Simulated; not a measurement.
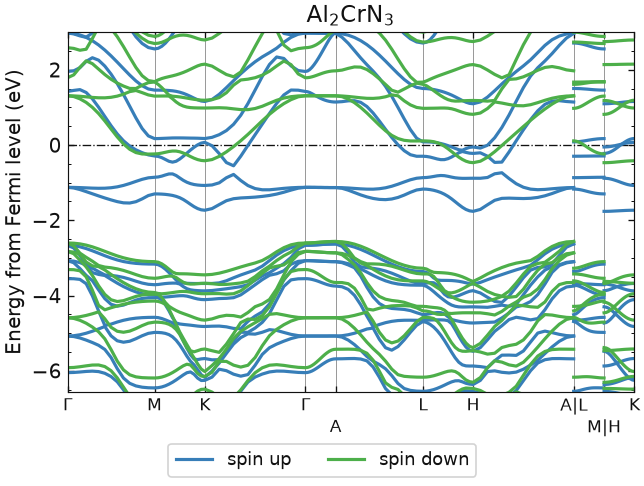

Band structure. Energies are counted from the Fermi level.

What lattice type does the k path imply?

Answer. A hexagonal (primitive) lattice: the path Γ–M–K–Γ–A–L–H–A|L–M|H–K runs through the special points of its Brillouin zone.

Structure: Al$_{2}$CrN$_{3}$, space group P3m1, 6 atoms in the cell.

Level of theory: DFT PBE, scalar-relativistic, plane waves, PAW, spin-polarised, 12×12×6 k mesh, 420 eV cutoff, Gaussian smearing of 0.1 eV.

Does this material conduct, going by its bands?

Answer. A metal: 2 spin-up and 1 spin-down bands cross the Fermi level along this path.

Which levels at A lie nearest to the Fermi level?

Answer. At A the nearest levels lie 1.13 eV below and 1.14 eV above the Fermi level.

On which lines of the path do bands cross the Fermi level?

Answer. Bands cross the Fermi level on Γ–M, M–K, K–Γ, A–L, L–H, H–A, L–M and H–K, and not on Γ–A.

The structure is an invented one, so it need not be a known or stable phase.

Cost: the run behind this (6 atoms in its input, 2 SCF iterations) needed 3.4 min of wall time on one thread of Intel Xeon Platinum 8259CL (Skylake/Cascade Lake), with a peak memory of 0.69 GiB. The host was shared, so the time is rough. The program was a development build.
